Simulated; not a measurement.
# Neighbours in BaSnF₆, shell by shell

BaSnF₆ (space group R3̄, No. 148); a = 7.615 Å and c = 7.531 Å. This is the relaxed structure, by PBE.

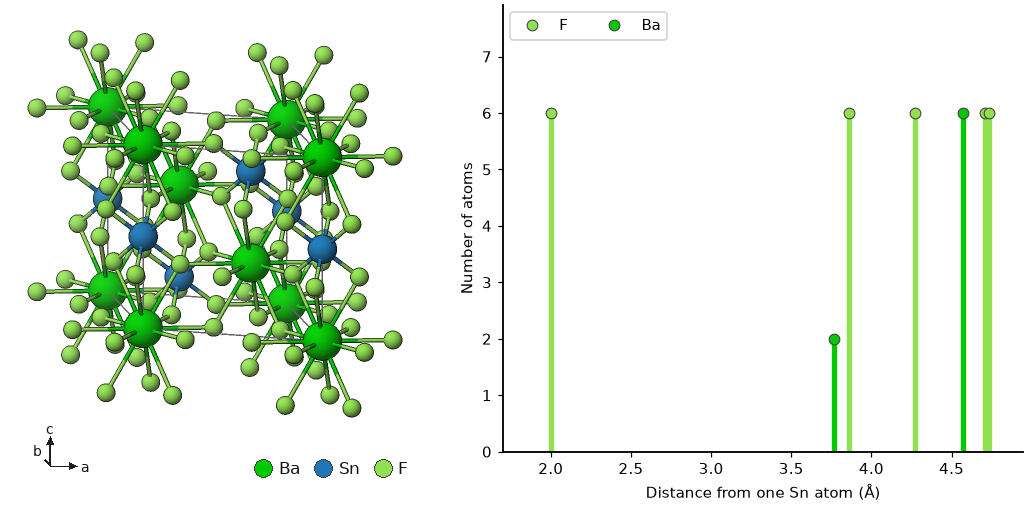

Counting outward from one Sn, the atoms come in shells: 6 F at 2.00 Å, 2 Ba at 3.77 Å, 6 F at 3.86 Å and 6 F at 4.27 Å. These are the distances at which a pair distribution function of the crystal peaks.

```
distance (Å)  element  atoms
       2.000        F      6
       3.765       Ba      2
       3.860        F      6
       4.272        F      6
       4.572       Ba      6
       4.709        F      6
       4.736        F      6
```

The structure is taken as given: this run doesn't tell whether it is the form that the compound takes at room conditions.

The run (cell relaxation, PBE, BaSnF6, 8 atoms, k-mesh 6×6×6, cutoff 420 eV) took 2.2 min on 1 thread of Arm Neoverse V2, shared host.
